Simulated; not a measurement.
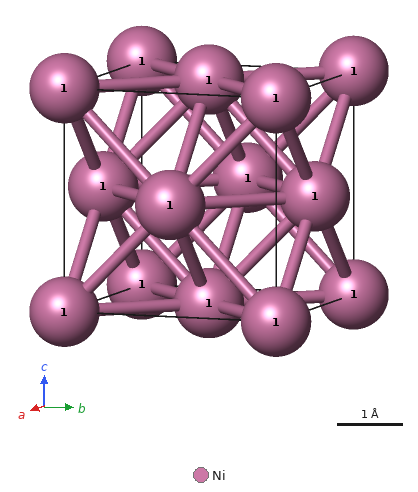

Fig. 1: The structure as given in the input (ball-and-stick view of the cell 4 times as large as that of the calculation, set on its symmetry axes, seen slightly off an axis; atoms are numbered from 1 in the order of the input). Near neighbours in the crystal (not all of them lie inside the picture): Ni has 12 Ni at 2.46 Å.

**Single-point calculation, with input and output: Ni**

- system: Ni (Fm-3m, 1 atom in the cell)
- method: DFT PBEsol, scalar-relativistic, plane waves, PAW, spin-polarised

The structure derives from a Materials Project entry. Figures and captions count atoms from 1; the log counts them from 0 in places.

Input file
```yaml
crystal:
  lattice:
    - [0.0, 1.73757293, 1.73757293]
    - [1.73757293, 0.0, 1.73757293]
    - [1.73757293, 1.73757293, 0.0]
  atoms:
    - { symbol: Ni, position: [0.0, 0.0, 0.0], spin: 2.0 }
basis:
  ecutwfc: 420
kpoints:
  mp_grid: { grid: [8, 8, 8] }
hamiltonian:
  xc: pbesol
scf:
  occupations: { method: gaussian, width: 0.1 }
  lower_state_search: "off"
output:
  forces: true
  stress: true
  eigenvalues: true
  populations: true
magnetization:
  spin_polarized: true
```

Launch command:
```bash
dft run input.yaml --threads 4 --pin off --max-ram 8192MiB --backend cpu --events-out ev --progress --plain --runs-dir out
```

The program's output
```
Engine: dft, x86_64-unknown-linux-gnu
Pseudopotentials: kind: paw
Pseudopotential: Ni, paw, valence charge 18, recommended cutoff 420 eV (normal), Ni.paw
Functional definition: PBEsol
  exchange = pbesol_x
  correlation = pbesol_c
Crystal: 1 atoms, lattice volume = 10.492 Å³
Basis set: ecut = 420 eV, 181 PW (Γ), exchange–correlation on 36×36×36 points (8 copies of the dense FFT grid, shifted against one another)
Bands: 14, of which v1, the nominal top of the filled ones, is band 9 counted from 1 (8 counted from 0)
Symmetry: 48 space group operations
Space group: Fm-3m (ITA 225), of the structure as read, at distance tolerance 2.2e-5 Å
Magnetic group: BNS 225.116 (UNI 1618), of the structure as read, at distance tolerance 2.2e-5 Å
k-points: 29 of 512
Non-local potential: Ni, projectors of the file, l = 0: 3, l = 1: 2, l = 2: 3, l = 3: 1
PAW form: soft (Blöchl's): semilocal exchange-correlation on the pseudo side does not see the compensation charge
PAW frozen core: Ni, regenerated for the run's functional, and the local potential with it (the file was generated under x = pbe(κ = 0.804, μ = 0.2195149727645171), c = pbe(β = 0.06672455060314922))
PAW one-centre angular grid: Ni, 590 points (default); XC on 64 Gauss nodes
Initial density: superposition of atomic densities (chi_scale 0.1, normalization cell)
Starting moments: Σ|m| = 2 μB on 1 of 1 site
Initial wavefunctions: pseudopotential atomic-orbital guess
Functional: x = pbesol(κ = 0.804, μ = 0.12345679012345678), c = pbesol(β = 0.046)
iter 1 solved again at ethr=1.62e-4 eV; its pass at ethr=3.10e-3 eV (dr2=2.92e-2 eV) is discarded
SCF iter   1: F=—  HF=-5804.667758 eV  |F-HF|=—  |Δ(HF+E_count)|=         —  Δρ=1.38e-1 (↑1.38e-1 ↓1.23e-1)  dr2=2.99e-2  dr2_m=1.62e0  M=0.892 μB ∫|m|=1.007 μB  β_m=0.30  ethr=1.62e-4  ⟨swp⟩=1.0  Hψ=5491  notcnv=0
Mixer restart at iter 1: flushing history
preconditioner: auto → none  [metal: Δε(μ)=0.034 eV  Ē_g=17.137 eV  σ=0.100 eV  W_gap=0.19  n_scr=0 (ndim 8)  ℏωp=36.3 eV  f_vac=0.000  D(μ)=2.33/eV (n_scr^D=58)]
spin-set hold released at iteration 1 (the charge has settled, or the pull on large starting moments outlasts its swing): the magnetisation degrees of freedom join the quasi-Newton model from the next iteration; the mixer history was flushed
SCF iter   2: F=—  HF=-5804.791915 eV  |F-HF|=—  |Δ(HF+E_count)|=   1.24e-1  Δρ=1.19e-1 (↑9.97e-2 ↓1.19e-1)  dr2=2.24e-2  dr2_m=1.14e0  M=0.774 μB ∫|m|=0.904 μB  β_m=0.53  ethr=1.62e-4  ⟨swp⟩=2.2  Hψ=1358  notcnv=0
SCF iter   3: F=—  HF=-5805.614024 eV  |F-HF|=—  |Δ(HF+E_count)|=   8.22e-1  Δρ=1.16e-1 (↑1.16e-1 ↓1.08e-1)  dr2=2.80e0  dr2_m=1.64e-3  M=0.699 μB ∫|m|=0.801 μB  β_m=0.44  ethr=1.24e-4  ⟨swp⟩=3.3  Hψ=2272  notcnv=0  defer=2
SCF iter   4: F=—  HF=-5804.955715 eV  |F-HF|=—  |Δ(HF+E_count)|=   6.58e-1  Δρ=4.09e-2 (↑3.27e-2 ↓4.09e-2)  dr2=4.28e-3  dr2_m=1.29e-1  M=0.699 μB ∫|m|=0.770 μB  β_m=0.45  ethr=1.24e-4  ⟨swp⟩=2.9  Hψ=2204  notcnv=0  defer=31
SCF iter   5: F=—  HF=-5804.976965 eV  |F-HF|=—  |Δ(HF+E_count)|=   2.12e-2  Δρ=6.94e-3 (↑3.80e-3 ↓6.94e-3)  dr2=6.18e-4  dr2_m=2.77e-3  M=0.699 μB ∫|m|=0.787 μB  β_m=0.73  ethr=2.38e-5  ⟨swp⟩=2.1  Hψ=1470  notcnv=0  defer=31
SCF iter   6: F=—  HF=-5804.977333 eV  |F-HF|=—  |Δ(HF+E_count)|=   3.68e-4  Δρ=5.27e-4 (↑5.27e-4 ↓4.93e-4)  dr2=2.78e-6  dr2_m=2.41e-5  M=0.699 μB ∫|m|=0.778 μB  β_m=0.86  ethr=3.44e-6  ⟨swp⟩=1.5  Hψ=940  notcnv=0  defer=31
SCF iter   7: F=—  HF=-5804.977382 eV  |F-HF|=—  |Δ(HF+E_count)|=   4.94e-5  Δρ=3.92e-4 (↑3.92e-4 ↓5.22e-5)  dr2=8.93e-6  dr2_m=3.53e-6  M=0.699 μB ∫|m|=0.776 μB  β_m=0.92  ethr=1.54e-8  ⟨swp⟩=2.0  Hψ=1244  notcnv=0  defer=31
iter 8 did not close the SCF: its close was put off for a magnetic moment that had not settled (scf_convergence_deferred on its scf_iter line)
SCF iter   8: F=-5804.977382 eV  HF=-5804.977382 eV  |F-HF|=1.08e-8  |Δ(HF+E_count)|=   9.42e-8  Δρ=3.52e-5 (↑3.52e-5 ↓2.38e-5)  dr2=8.66e-9  dr2_m=8.29e-8  M=0.699 μB ∫|m|=0.775 μB  β_m=0.96  ethr=5.56e-10  ⟨swp⟩=5.8  Hψ=3888  notcnv=0
iter 9 did not close the SCF: its close was put off for a magnetic moment that had not settled (scf_convergence_deferred on its scf_iter line)
SCF iter   9: F=-5804.977382 eV  HF=-5804.977382 eV  |F-HF|=9.90e-10  |Δ(HF+E_count)|=   2.24e-8  Δρ=1.42e-5 (↑1.01e-5 ↓1.42e-5)  dr2=1.37e-9  dr2_m=1.41e-8  M=0.699 μB ∫|m|=0.775 μB  β_m=0.98  ethr=4.81e-11  ⟨swp⟩=1.9  Hψ=2355  notcnv=0
SCF iter  10: F=-5804.977382 eV  HF=-5804.977382 eV  |F-HF|=1.82e-11  |Δ(HF+E_count)|=   1.65e-9  Δρ=4.57e-7 (↑3.21e-7 ↓4.57e-7)  dr2=2.62e-11  dr2_m=3.21e-12  M=0.699 μB ∫|m|=0.775 μB  ethr=7.60e-12  ⟨swp⟩=1.5  Hψ=2035  notcnv=0
SCF 1 converged in 10 iterations: F = -5804.977382 eV  dr2 = 2.62e-11
  greatest PAW one-centre occupation: 1.001 electrons in one spin orbital (limit 2), on the Ni atom at site 0 (counted from 0), in its partial waves of l = 1
```

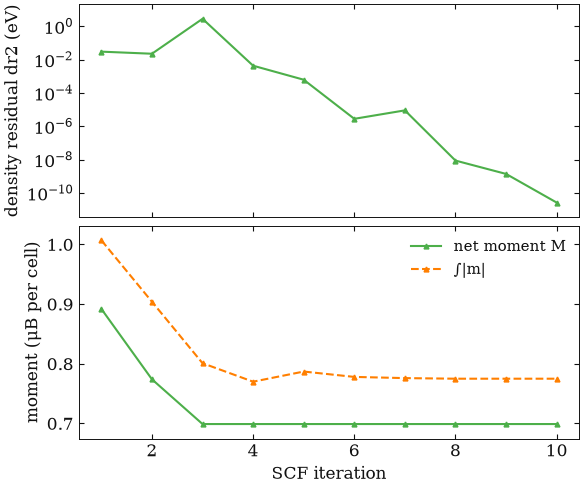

Fig. 2: Convergence of the self-consistent field: density residual dr2 and magnetic moment against the SCF iteration. The residual falls unevenly and jumps up by a factor of two or more 2 times on the way down. The net moment goes from 0.9 to 0.7 μB per cell.

```
SCF converged after 10 iterations
Magnetization: 0.6992 μB (9.3496 up, 8.6504 down)
Absolute magnetization: 0.7756 μB (∫|ρ↑−ρ↓|, with the PAW one-centre terms)
Spin contamination: 0.0056 ħ² per cell (⟨S²⟩ above its minimum at these occupations)
Per-site moments (μB) at R_I (Å): [(0.732674693164628, 1.0136359213275723)]
Free energy (F): -5804.977382 eV
Harris-Foulkes:  -5804.977382 eV  (|F-HF|=1.82e-11)
Internal energy: -5804.968270 eV  (E = F + TS)
E sigma→0 (E₀):  -5804.972826 eV
Entropy (-TS):   -0.009113 eV (-9.113 meV/atom)
Fermi energy:    18.834962 eV
--- Per-component energies (eV) ---
  E_band       = -272.817381
  E_kinetic    = 282.842626
  E_local      = -3374.478849  (includes V_loc(G=0)·N_el)
  E_nonlocal   = 635.623209
  E_hartree    = 1407.259277
  E_xc         = -84.802902
  E_vxc        = -109.760164  (∫ρ·V_xc dr)
  E_paw        = -1593.953607  (= ΣΔE_a)
  E_vpaw       = -521.563666  (= ΣTr[D̂ρ^β])
  E_aug_tail   = 0.000520  (compensation charges beyond the density's cutoff)
  E_ewald      = -3077.655833
  E_core_change = 0.197289  (= ΣΔE_core)
  E_smearing   = -0.009113  (= −TS)
  E_closure    = -0.000000  (closes the sum)
  Σ components = -5804.977382   (vs F -5804.977382, Δ=0.00e0)
--- Forces (eV/Å), atoms counted from 1 ---
  atom   1  Ni    -0.00000000    -0.00000000    -0.00000000
  max |Σ_I F_I| component: 8.63e-32 eV/Å
--- Stress (GPa, compression-positive) ---
       -2.018826      -0.000000       0.000000
        0.000000      -2.018826       0.000000
       -0.000000       0.000000      -2.018826
  P = ⅓ Tr σ = -2.0188 GPa (-20.188 kbar)
--- Band table (eV; the first three rows and the last of 58) ---
  k-point 0 ↑: bands = ["-84.6512", "-45.0321", "-45.0321", "-45.0321", "9.4042", "16.2377", "16.2377", "16.2377", "17.4761", "17.4761", "42.5786", "46.8152", "46.8152", "46.8152"]
  k-point 1 ↑: bands = ["-84.6453", "-45.0694", "-45.0374", "-45.0374", "10.0236", "16.0837", "16.3656", "16.3656", "17.4308", "17.4308", "39.8367", "43.7378", "45.7250", "45.7250"]
  k-point 2 ↑: bands = ["-84.6312", "-45.1588", "-45.0503", "-45.0503", "11.6906", "15.8861", "16.4754", "16.4754", "17.5509", "17.5509", "33.4770", "42.7338", "44.6121", "44.6121"]
  k-point 28 ↓: bands = ["-83.6879", "-44.3155", "-44.3155", "-44.2425", "15.2473", "16.1919", "16.1919", "18.0674", "19.2580", "26.8877", "26.8877", "29.1783", "30.3465", "49.5271"]
--- Löwdin populations: 1 site ---
  site symbol       q [e]    m [muB]
     0     Ni     17.7720     0.7284
  spilling = 0.012666 (of n_electrons = 18.000000)
```

File populations.tsv
```
# site	symbol	l	j	q_up	q_dn
# orbitals = lowdin
# n_electrons = 18.000000
# spilling = 0.012666
0	Ni	0_3S	-	0.997842	0.997920
0	Ni	0_4S	-	0.479207	0.481999
0	Ni	1_3P	-	2.999073	2.998928
0	Ni	2_3D	-	4.774088	4.042963
```

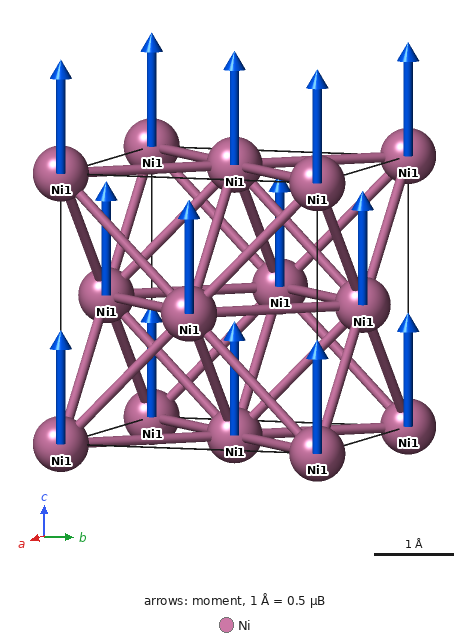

Fig. 3: Magnetic moments of the sites as blue arrows (ball-and-stick view of the cell 4 times as large as that of the calculation, set on its symmetry axes, seen slightly off an axis; atoms are numbered from 1 in the order of the input); small moments hardly show. The run is collinear, so the axis drawn is arbitrary. Site moments: Ni1 (0.73 μB). They are counted near the atoms and needn't add up to the moment of the cell.

Results in brief

| quantity | value |
| --- | --- |
| outcome | converged |
| space group (tolerance 0.01 Å) | Fm-3m (225) |
| electrons treated | 18 |
| free energy | −5804.9774 eV |
| Fermi energy | 18.835 eV |
| gap on the k-point mesh | none (metallic) |
| net moment of the cell | 0.70 μB |
| integrated absolute moment | 0.78 μB |
| pressure | −2.02 GPa |
| largest force (length of the vector) | under 0.001 eV/Å |
| hardware | 4 threads of Intel Xeon @ 2.70GHz, 189 GiB of memory available, shared host |
| wall time | 0.95 s (CPU time 2.1 s) |
| peak memory | 0.29 GiB |
